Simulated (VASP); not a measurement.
# TiPt₃: density of states

TiPt₃, cubic, space group Pm3̄m (No. 221); a = 3.945 Å. A PBE calculation by VASP (8 × 8 × 8 k-points). The cell was relaxed with PBE. Zero is the Fermi level.

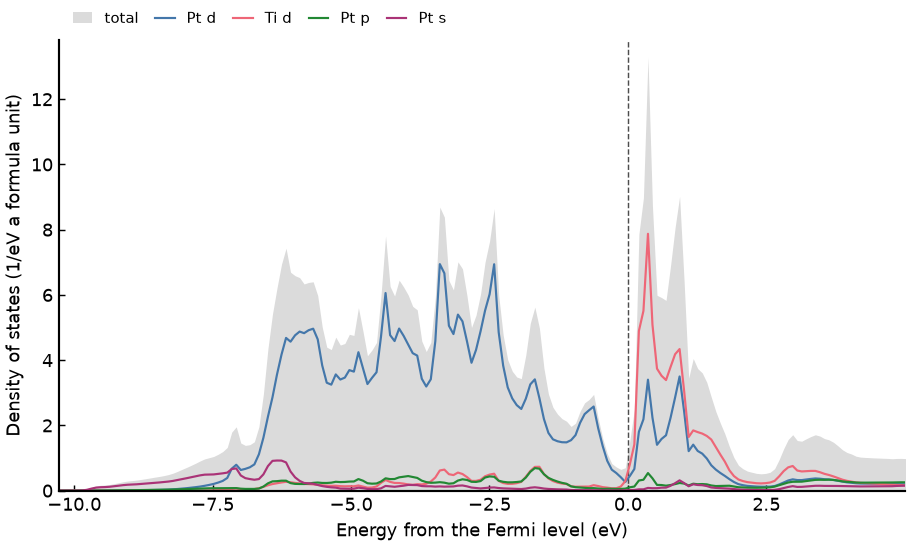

The density of states at the Fermi level is 1.0 per eV and formula unit; within 0.3 eV of it the states are mostly Ti d (about 55 %), then Pt d (30 %). By $\gamma = \pi^2 k_B^2 N(E_F)/3$ this means an electronic heat capacity of 2.5 mJ/(mol K²) times the temperature, before electron–phonon coupling raises it. From about −9.8 eV up to zero the filled states follow one another without a break and hold 34 electrons a formula unit; taken together they are mostly Pt d (about 70 %). The run's other 8 electrons a formula unit lie deeper. The curves by orbital and the shares of the total count only what lies inside spheres round the atoms; the rest lies between them. Spin–orbit coupling is left out; with Pt in the crystal it would split and shift some of these bands.

The run (VASP, SCF and DOS, PBE, TiPt3, 4 atoms, k-mesh 8×8×8, cutoff 400 eV) took 23 s on 4 MPI ranks of Intel Xeon Platinum 8375C at 2.90GHz (Ice Lake), shared host.
